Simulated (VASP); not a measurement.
# The band structure of PbO

Litharge (PbO) (space group P4/nmm, No. 129); a = 3.978 Å and c = 5.026 Å. The plot shows bands computed with TB-mBJ and spin–orbit coupling in VASP (5 × 5 × 4 k-points). Zero is the top of the valence band.

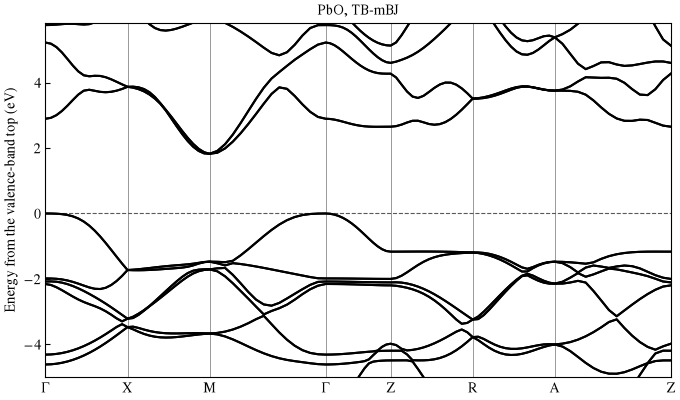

## Questions

1. Where on the path does the valence band peak?
2. Where is the bottom of the conduction band?
3. Is the gap on this path direct, and how large is it?

## Answers

1. At Γ.
2. At M.
3. Indirect, 1.82 eV; the smallest vertical gap is 2.90 eV.

The run (VASP, SCF and bands, TB-mBJ, spin-orbit, PbO, 4 atoms, k-mesh 5×5×4, cutoff 520 eV) took 7.7 min on 8 MPI ranks of Intel Xeon Platinum 8375C at 2.90GHz (Ice Lake), shared host.
